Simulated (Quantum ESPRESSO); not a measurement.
**The (100) face of rock-salt TaN (12-atom slab): surface electronic structure**

Wanted: the bands by layer, the work function or ionisation potential, and valence spectra of the (100) face of rock-salt TaN (12-atom slab). Spin–orbit coupling is left out of the bands unless a step names it.

Main program and level: Quantum ESPRESSO 7.5; DFT, PBEsol, plane waves, ultrasoft GBRV pseudopotentials, scalar-relativistic.

### 1. The structure

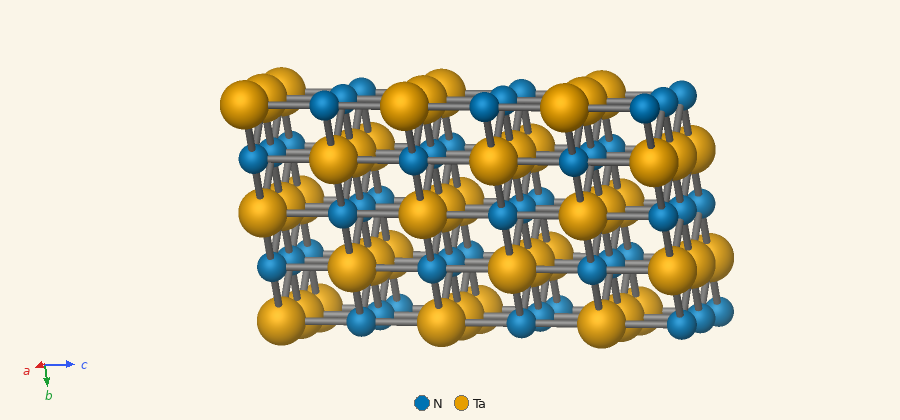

The cell as given, from the side, with the c axis across the page (nitrogen blue, tantalum orange). 2×2×1 cells are drawn. Some periodic images of atoms are drawn too.

The cell holds 12 atoms: 6 N and 6 Ta. Cell: a = 3.082 Å, b = 4.358 Å, c = 23.895 Å, α = 90.0°, β = 90.0°, γ = 135.0°. It derives from TaN. How the cell was made: stoichiometric; both faces alike; atoms in the cell: 12. Regions: L1, 2 atoms (1 Ta and 1 N); L2, 2 atoms (1 Ta and 1 N); L3, 2 atoms (1 N and 1 Ta); mid, 2 atoms (1 N and 1 Ta); rest, 4 atoms (2 N and 2 Ta). Vacuum lies along c.

### 2. Relaxation

Levels and vacuum steps follow bond lengths, so the atoms are relaxed first. 4 atoms are held to stand for the bulk.

Contents of relax.in:

```
&control
  calculation = 'relax'
  prefix = 'pes'
  outdir = './tmp'
  pseudo_dir = './pp'
  tprnfor = .true.
  nstep = 45
  forc_conv_thr = 0.00117
/
&system
  ibrav = 0
  nat = 12
  ntyp = 3
  ecutwfc = 40.0
  ecutrho = 200.0
  occupations = 'smearing'
  nbnd = 66
  smearing = 'fd'
  degauss = 0.00147
  nspin = 2
  starting_magnetization(2) = -0.046
  starting_magnetization(3) = 0.046
/
&electrons
  conv_thr = 7.2e-08
  mixing_beta = 0.3
  electron_maxstep = 120
  mixing_mode = 'local-TF'
/
&ions
/
ATOMIC_SPECIES
N 14.0070 n_pbesol_v1.2.uspp.F.UPF
Ta 180.9479 ta_pbesol_v1.uspp.F.UPF
Ta1 180.9479 ta_pbesol_v1.uspp.F.UPF
CELL_PARAMETERS angstrom
 3.081571352 0.000000000 0.000000000
 -3.081571352 3.081571352 0.000000000
 0.000000000 0.000000000 23.895000000
ATOMIC_POSITIONS crystal
N 1.000000000 1.000000000 0.727976564
Ta 1.000000000 0.500000000 0.727976564
N 1.000000000 0.500000000 0.636785938
Ta 1.000000000 1.000000000 0.636785938
N 1.000000000 1.000000000 0.545595313 0 0 0
Ta 1.000000000 0.500000000 0.545595313 0 0 0
N 1.000000000 0.500000000 0.454404687 0 0 0
Ta 1.000000000 1.000000000 0.454404687 0 0 0
N 1.000000000 1.000000000 0.363214062
Ta 1.000000000 0.500000000 0.363214062
Ta1 1.000000000 1.000000000 0.272023436
N 1.000000000 0.500000000 0.272023436
K_POINTS automatic
10 10 1 0 0 0
```

On the command line:

```
$ OMP_NUM_THREADS=1 mpirun -n 4 pw.x -nk 4 -in relax.in > relax.out
```

The program printed:

```text
Program PWSCF v.7.5 starts

     This program is part of the open-source Quantum ESPRESSO suite
     for quantum simulation of materials; please cite
         "P. Giannozzi et al., J. Phys.:Condens. Matter 21 395502 (2009);
         "P. Giannozzi et al., J. Phys.:Condens. Matter 29 465901 (2017);
         "P. Giannozzi et al., J. Chem. Phys. 152 154105 (2020);
          URL
     in publications or presentations arising from this work. More details at

     Parallel version (MPI & OpenMP), running on       4 processor cores
     Number of MPI processes:                 4
     Threads/MPI process:                     1

     MPI processes distributed on     1 nodes
     108851 MiB available memory on the printing compute node when the environment starts

     Current dimensions of program PWSCF are:
     Max number of different atomic species (ntypx) = 10
     Max number of k-points (npk) =  40000
     Max angular momentum in pseudopotentials (lmaxx) =  4
     Message from routine setup:
     using ibrav=0 with symmetry is DISCOURAGED, use correct ibrav instead

     K-points division:     npool     =       4
     Subspace diagonalization in iterative solution of the eigenvalue problem:
     a serial algorithm will be used

     G-vector sticks info
     --------------------
     sticks:   dense  smooth     PW     G-vecs:    dense   smooth      PW
     Sum         545     437    137                73179    52433    9285

     Using Slab Decomposition

     bravais-lattice index     =            0
     lattice parameter (alat)  =       5.8233  a.u.
     unit-cell volume          =    1531.2570 (a.u.)^3
     number of atoms/cell      =           12
     number of atomic types    =            3
     number of electrons       =       108.00
     number of Kohn-Sham states=           66
     kinetic-energy cutoff     =      40.0000  Ry
     charge density cutoff     =     200.0000  Ry
     scf convergence threshold =      7.2E-08
     mixing beta               =       0.3000
     number of iterations used =            8  local-TF  mixing
     energy convergence thresh.=      1.0E-04
     force convergence thresh. =      1.2E-03
     Exchange-correlation= SLA  PW   PSX  PSC
                           (   1   4  10   8   0   0   0)
     nstep                     =           45

     celldm(1)=   5.823326  celldm(2)=   0.000000  celldm(3)=   0.000000
     celldm(4)=   0.000000  celldm(5)=   0.000000  celldm(6)=   0.000000

     crystal axes: (cart. coord. in units of alat)
               a(1) = (   1.000000   0.000000   0.000000 )
               a(2) = (  -1.000000   1.000000   0.000000 )
               a(3) = (   0.000000   0.000000   7.754161 )

     reciprocal axes: (cart. coord. in units 2 pi/alat)
               b(1) = (  1.000000  1.000000 -0.000000 )
               b(2) = (  0.000000  1.000000  0.000000 )
               b(3) = (  0.000000 -0.000000  0.128963 )

     PseudoPot. # 1 for N  read from file:
     ./pp/n_pbesol_v1.2.uspp.F.UPF
     Pseudo is Ultrasoft + core correction, Zval =  5.0
     Generated by new atomic code, or converted to UPF format
     Using radial grid of  729 points,  4 beta functions with:
                l(1) =   0
                l(2) =   0
                l(3) =   1
                l(4) =   1
     Q(r) pseudized with  8 coefficients,  rinner =    0.900   0.900   0.900

     PseudoPot. # 2 for Ta read from file:
     ./pp/ta_pbesol_v1.uspp.F.UPF
     Pseudo is Ultrasoft + core correction, Zval = 13.0
     Generated by new atomic code, or converted to UPF format
     Using radial grid of  921 points,  7 beta functions with:
                l(1) =   0
                l(2) =   0
                l(3) =   1
                l(4) =   1
                l(5) =   2
                l(6) =   2
                l(7) =   3
     Q(r) pseudized with  6 coefficients,  rinner =    1.300   1.300   1.300
                                                       1.300   1.300   1.300
                                                       1.300

     PseudoPot. # 3 for Ta read from file:
     ./pp/ta_pbesol_v1.uspp.F.UPF
     Pseudo is Ultrasoft + core correction, Zval = 13.0
     Generated by new atomic code, or converted to UPF format
     Using radial grid of  921 points,  7 beta functions with:
                l(1) =   0
                l(2) =   0
                l(3) =   1
                l(4) =   1
                l(5) =   2
                l(6) =   2
                l(7) =   3
     Q(r) pseudized with  6 coefficients,  rinner =    1.300   1.300   1.300
                                                       1.300   1.300   1.300
                                                       1.300

     atomic species   valence    mass     pseudopotential
     N                 5.00    14.00700     N ( 1.00)
     Ta               13.00   180.94790     Ta( 1.00)
     Ta1              13.00   180.94790     Ta( 1.00)

     Starting magnetic structure
     atomic species   magnetization
     N               0.000
     Ta             -0.046
     Ta1             0.046

      8 Sym. Ops. (no inversion) found

   Cartesian axes

     site n.     atom                  positions (alat units)
         1        N      tau(   1) = (   0.0000000   1.0000000   5.6448474  )
         2        Ta     tau(   2) = (   0.5000000   0.5000000   5.6448474  )
         3        N      tau(   3) = (   0.5000000   0.5000000   4.9377406  )
         4        Ta     tau(   4) = (   0.0000000   1.0000000   4.9377406  )
         5        N      tau(   5) = (   0.0000000   1.0000000   4.2306338  )
         6        Ta     tau(   6) = (   0.5000000   0.5000000   4.2306338  )
         7        N      tau(   7) = (   0.5000000   0.5000000   3.5235270  )
         8        Ta     tau(   8) = (   0.0000000   1.0000000   3.5235270  )
         9        N      tau(   9) = (   0.0000000   1.0000000   2.8164203  )
        10        Ta     tau(  10) = (   0.5000000   0.5000000   2.8164203  )
        11        Ta1    tau(  11) = (   0.0000000   1.0000000   2.1093135  )
        12        N      tau(  12) = (   0.5000000   0.5000000   2.1093135  )

     number of k points=    21  Fermi-Dirac smearing, width (Ry)=  0.0015
                       cart. coord. in units 2pi/alat
        k(    1) = (   0.0000000   0.0000000   0.0000000), wk =   0.0100000
        k(    2) = (   0.0000000   0.1000000   0.0000000), wk =   0.0400000
        k(    3) = (   0.0000000   0.2000000   0.0000000), wk =   0.0400000
        k(    4) = (   0.0000000   0.3000000   0.0000000), wk =   0.0400000
[...]
total energy              =    -971.85922150 Ry
     estimated scf accuracy    <       0.00000033 Ry

     total magnetization       =     0.00 Bohr mag/cell
     absolute magnetization    =     0.00 Bohr mag/cell

     iteration # 12     ecut=    40.00 Ry     beta= 0.30
     Davidson diagonalization with overlap
     ethr =  3.09E-10,  avg # of iterations =  2.5

     negative rho (up, down):  2.916E-01 2.916E-01

     total cpu time spent up to now is      534.0 secs

     total energy              =    -971.85922154 Ry
     estimated scf accuracy    <       0.00000015 Ry

     total magnetization       =     0.00 Bohr mag/cell
     absolute magnetization    =     0.00 Bohr mag/cell

     iteration # 13     ecut=    40.00 Ry     beta= 0.30
     Davidson diagonalization with overlap
     ethr =  1.43E-10,  avg # of iterations =  3.2

     negative rho (up, down):  2.916E-01 2.916E-01

     Magnetic moment per site  (integrated on atomic sphere of radius R)
[...]
atom   5 (R=0.276)  charge=  4.6027  magn=  0.0000
     atom   6 (R=0.276)  charge=  8.3327  magn= -0.0000
     atom   7 (R=0.276)  charge=  4.6027  magn= -0.0000
     atom   8 (R=0.276)  charge=  8.3327  magn= -0.0000
     atom   9 (R=0.276)  charge=  4.6301  magn=  0.0000
     atom  10 (R=0.276)  charge=  8.3533  magn=  0.0000
     atom  11 (R=0.276)  charge=  8.3167  magn= -0.0000
     atom  12 (R=0.276)  charge=  4.4852  magn= -0.0000

     total cpu time spent up to now is      544.8 secs

     End of self-consistent calculation

 ------ SPIN UP ------------

[...]
k = 0.0000-0.5000 0.0000 (  6536 PWs
[... cut ...]
9   7.4578   7.4578   9.3077   9.3077  11.7944  11.7944
[...]
k =-0.5000-0.5000 0.0000 (  6600 PWs)   bands (ev):

[...]
------ SPIN DOWN ----------

[...]
k = 0.0000-0.5000 0.0000 (  6536 PWs)   bands (ev):

[...]
k = 0.2000 0.3000 0.0000 (  6562 PWs)   bands (ev):

[...]
k = 0.2000 0.4000 0.0000 (  6539 PWs)   bands (ev):

[...]
13.3107  13.3795

          k = 0.2000 0.5000 0.0000 (  6544 PWs)   bands (ev):

[...]
13.5918  13.5918

          k = 0.3000 0.3000 0.0000 (  6580 PWs)   bands (ev):

[...]
13.3669  13.3857

          k = 0.3000 0.4000 0.0000 (  6543 PWs)   bands (ev):

[...]
13.7639  13.8637

          k = 0.3000 0.5000 0.0000 (  6556 PWs)   bands (ev):

[...]
13.9806  13.9806

          k = 0.4000 0.4000 0.0000 (  6590 PWs)   bands (ev):

[...]
13.9846  14.0585

          k = 0.4000 0.5000 0.0000 (  6600 PWs)   bands (ev):

[...]
14.2702  14.2702

          k =-0.5000-0.5000 0.0000 (  6600 PWs)   bands (ev):

   -58.7999 -58.7999 -58.5484 -58.5484 -58.4769 -58.4769 -25.7958 -25.7958
   -25.6132 -25.6132 -25.5185 -25.5185 -25.4599 -25.4599 -25.4206 -25.4206
   -25.2015 -25.2015 -25.1282 -25.1282 -25.1238 -25.1238 -25.0041 -25.0041
    -6.9792  -6.9792  -6.5858  -6.5858  -5.2752  -5.2752   3.4968   3.4968
     3.7105   3.7105   3.8418   3.8418   3.9302   3.9302   4.8883   4.8883
     4.9066   4.9066   5.4257   5.4257   5.6132   5.6132   5.7160   5.7160
     6.6988   6.6988   7.2386   7.2386   9.2542   9.2542  11.8268  11.8268
    12.6725  12.6725  13.7815  13.7815  13.8297  13.8297  14.3296  14.3297
    14.3875  14.3875

     the Fermi energy is    10.6304 ev

!    total energy              =    -971.87537703 Ry
     estimated scf accuracy    <          9.3E-10 Ry
     smearing contrib. (-TS)   =      -0.00060960 Ry
     internal energy E=F+TS    =    -971.87476744 Ry

     The total energy is F=E-TS. E is the sum of the following terms:
     one-electron contribution =   -6756.51603211 Ry
     hartree contribution      =    3408.06669267 Ry
     xc contribution           =    -284.85057276 Ry
     ewald contribution        =    2661.42514477 Ry

     total magnetization       =     0.00 Bohr mag/cell
     absolute magnetization    =     0.00 Bohr mag/cell

     convergence has been achieved in  10 iterations

     negative rho (up, down):  2.912E-01 2.912E-01

     Forces acting on atoms (cartesian axes, Ry/au):

[...]
atom    5 type  1   force =     0.00000000    0.00000000    0.03831361
     atom    6 type  2   force =     0.00000000    0.00000000   -0.03897955
     atom    7 type  1   force =     0.00000000    0.00000000   -0.03831360
     atom    8 type  2   force =     0.00000000    0.00000000    0.03897939
     atom    9 type  1   force =     0.00000000    0.00000000   -0.00138717
     atom   10 type  2   force =     0.00000000    0.00000000   -0.00053172
     atom   11 type  3   force =     0.00000000    0.00000000    0.00090036
     atom   12 type  1   force =     0.00000000    0.00000000    0.00053026

     Total force =     0.002569     Total SCF correction =     0.000054
     Energy error            =      4.5E-05 Ry
     Gradient error          =      1.4E-03 Ry/Bohr

     number of scf cycles    =  11
     number of bfgs steps    =  10

     energy             old  =    -971.8753317491 Ry
     energy             new  =    -971.8753770330 Ry

     CASE: energy            _new < energy            _old

     new trust radius        =       0.0031795812 bohr
     new conv_thr            =       0.0000000007 Ry

ATOMIC_POSITIONS (crystal)
N                1.0000000000        1.0000000000        0.7384429521
Ta               1.0000000000        0.5000000000        0.7235540700
N                1.0000000000        0.5000000000        0.6366827351
Ta               1.0000000000        1.0000000000        0.6405004645
N                1.0000000000        1.0000000000        0.5455953130    0   0   0
Ta               1.0000000000        0.5000000000        0.5455953130    0   0   0
N                1.0000000000        0.5000000000        0.4544046870    0   0   0
Ta               1.0000000000        1.0000000000        0.4544046870    0   0   0
N                1.0000000000        1.0000000000        0.3633172450
Ta               1.0000000000        0.5000000000        0.3594995475
Ta1              1.0000000000        1.0000000000        0.2764459195
N                1.0000000000        0.5000000000        0.2615570561

     XML data file
     NEW-OLD atomic charge density approx. for the potential

     negative rho (up, down):  2.912E-01 2.912E-01
     Generating pointlists ...

     total cpu time spent up to now is     1701.3 secs

     per-process dynamical memory:   225.1 Mb

     Self-consistent Calculation

     iteration #  1     ecut=    40.00 Ry     beta= 0.30
     Davidson diagonalization with overlap
     ethr =  1.00E-06,  avg # of iterations =  2.0

     Threshold (ethr) on eigenvalues was too large:
     Diagonalizing with lowered threshold

     Davidson diagonalization with overlap
     ethr =  5.05E-09,  avg # of iterations =  4.2

     negative rho (up, down):  2.912E-01 2.912E-01

     total cpu time spent up to now is     1725.0 secs

     total energy              =    -971.87538452 Ry
     estimated scf accuracy    <       0.00000643 Ry

     total magnetization       =     0.00 Bohr mag/cell
     absolute magnetization    =     0.00 Bohr mag/cell

     iteration #  2     ecut=    40.00 Ry     beta= 0.30
     Davidson diagonalization with overlap
     ethr =  5.95E-09,  avg # of iterations =  1.0

     negative rho (up, down):  2.912E-01 2.912E-01

     total cpu time spent up to now is     1734.5 secs

     total energy              =    -971.87538356 Ry
     estimated scf accuracy    <       0.00000313 Ry

     total magnetization       =     0.00 Bohr mag/cell
     absolute magnetization    =     0.00 Bohr mag/cell

     iteration #  3     ecut=    40.00 Ry     beta= 0.30
     Davidson diagonalization with overlap
     ethr =  2.90E-0
```

The job ended after 35 min (4 MPI ranks of Arm Neoverse V2, shared host).

Relaxation path:

```csv
step,energy less that of the first step (eV),largest force (eV/Å)
1,0.0000,2.1953
2,-0.3163,1.6379
3,-0.5621,1.1282
4,-0.6914,0.8968
5,-0.7383,0.9991
6,-0.7673,1.1530
7,-0.7711,1.1868
8,-0.7740,1.1793
9,-0.7774,1.1419
10,-0.7813,1.0421
11,-0.7819,1.0022
12,-0.7820,0.9908
13,-0.7820,0.9908
```

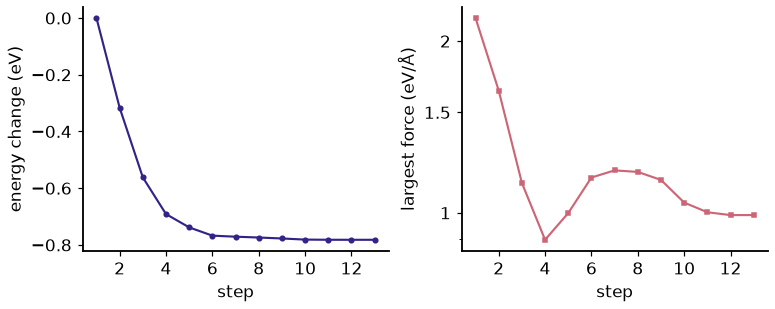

Energy and largest force along the relaxation.

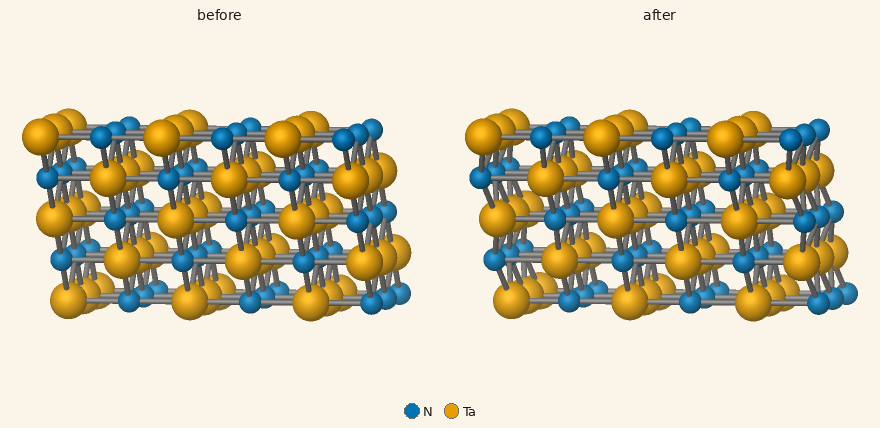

Before and after, at one scale.

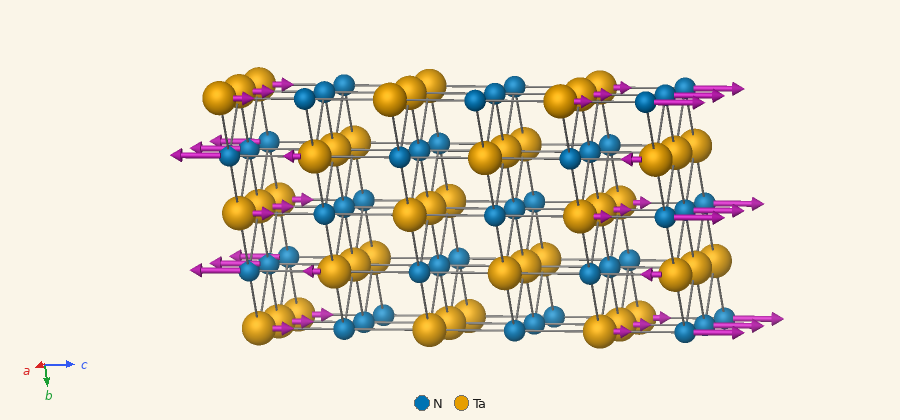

Displacements in the relaxation, exaggerated; the longest in the cell stands for 0.25 Å. 2×2×1 cells are drawn. Some periodic images of atoms are drawn too.

The atoms that moved most (Å):

```csv
atom,dx,dy,dz,length
N1,0.000,0.000,0.250,0.250
N12,0.000,0.000,-0.250,0.250
Ta2,0.000,0.000,-0.106,0.106
Ta11,0.000,0.000,0.106,0.106
Ta4,0.000,0.000,0.089,0.089
Ta10,0.000,0.000,-0.089,0.089
```

Numbers from this step:

```
free energy  : -13223.0382 eV
Fermi energy : 10.63 eV
```

The relaxation ends 65 meV an atom lower, with a reported largest force of 0.99 eV/Å.

[end of part 1 of 4]

[Logs are printed without paths, hosts, clocks, repeated set-up lines and the standing remarks that a program may print on its own settings, such as how far it seeks lower states.]

[Hosts, paths, dates, database ids (printed as entryN), source tags and the programs' standing remarks are cut or masked in the printed files.]

[Maps of the electrostatic potential energy from the unnamed code leave out the sawtooth potential of an applied field or a dipole correction, so their vacuum need not be flat; work functions include it.]
